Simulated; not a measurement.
# Ti2O: the cost of one run

Computed with an electronic-structure code (DFT PBEsol, scalar-relativistic, plane waves, PAW, unless a step's input says otherwise).

3 further runs of the same task are left out: 3 set aside as unsound or not needed.

## (1) Starting point

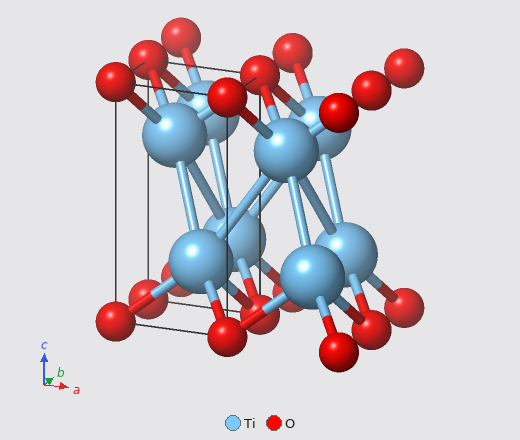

Start, viewed slightly off an axis; titanium blue, oxygen red. 2×2×1 cells are drawn. Atoms on the faces are drawn again on the opposite ones.

As a file:

```cif
data_structure
_symmetry_space_group_name_H-M 'P-3m1'
_symmetry_Int_Tables_number 164
_cell_length_a 2.9533
_cell_length_b 2.9533
_cell_length_c 4.7292
_cell_angle_alpha 90.000
_cell_angle_beta 90.000
_cell_angle_gamma 120.000
_cell_volume 35.72
loop_
_atom_site_label
_atom_site_type_symbol
_atom_site_symmetry_multiplicity
_atom_site_Wyckoff_symbol
_atom_site_fract_x
_atom_site_fract_y
_atom_site_fract_z
_atom_site_occupancy
Ti1 Ti 2 d 0.66667 0.33333 0.26209 1
O1 O 1 a 0.00000 0.00000 0.00000 1
```

This cell was relaxed beforehand with the same method: volume 11.91 Å³/atom, gap on the mesh none (metal).

## (2) The cell under 2 GPa

What is minimised here is the enthalpy; the energy can go up as the cell is squeezed.

Input file input.yaml:

```yaml
crystal:
  lattice:
    - [2.9533177977, 0.0, 0.0]
    - [-1.4766588989, 2.5576482383, 0.0]
    - [0.0, 0.0, 4.7292180358]
  atoms:
    - { symbol: Ti, position: [0.6666666667, 0.3333333333, 0.2620928277] }
    - { symbol: Ti, position: [0.3333333333, 0.6666666667, 0.7379071723] }
    - { symbol: O, position: [0.0, 0.0, 0.0] }
basis:
  ecutwfc: 420
kpoints:
  mp_grid: { grid: [18, 18, 10] }
hamiltonian:
  xc: pbesol
scf:
  occupations: { method: fermi_dirac, width: 0.15 }
output:
  forces: true
  stress: true
  eigenvalues: true
relax:
  adjacent_minimum: "off"
  f_tol: 0.001
  max_steps: 60
  cell: { stress_tol: 0.02, p_target: 2.0 }
```

Run with:

```bash
$ dft run input.yaml --threads 1 --pin off --max-ram 3072MiB --backend cpu --events-out ev --progress --plain --runs-dir out
```

Q: Estimate wall time and peak memory on 1 thread of Arm Neoverse V2, shared host.

About 2.2 min, with a peak of 0.48 GiB.
